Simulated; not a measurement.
# Br vacancy in SrBr₂: how the atoms around it move

A Br vacancy in SrBr₂, a crystal with space group Pnma: neutral, in a supercell of 71 atoms whose total spin moment was set to 1 μB. The atoms were relaxed with PBEsol.

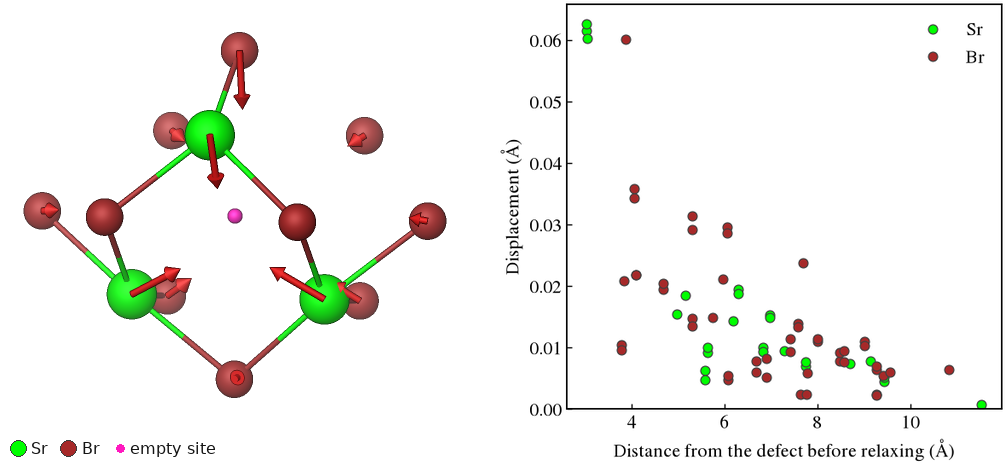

Left: the surroundings of the defect before relaxing, with arrows 24 times as long as the displacements. Right: how far each atom moves.

The nearest neighbours of the empty site are three Sr. Their distance from it shrinks from 3.04 to 2.99 Å on average. The largest displacement is 0.06 Å; beyond 5.6 Å, half the shortest distance between a defect and its periodic image, no atom moves by more than 0.03 Å.

Run time: 7 min on 4 threads of Arm Neoverse V1, shared host (relaxation of atoms, PBEsol, spin-polarised, Sr24Br47, 71 atoms, k-mesh 1×1×1, cutoff 420 eV).
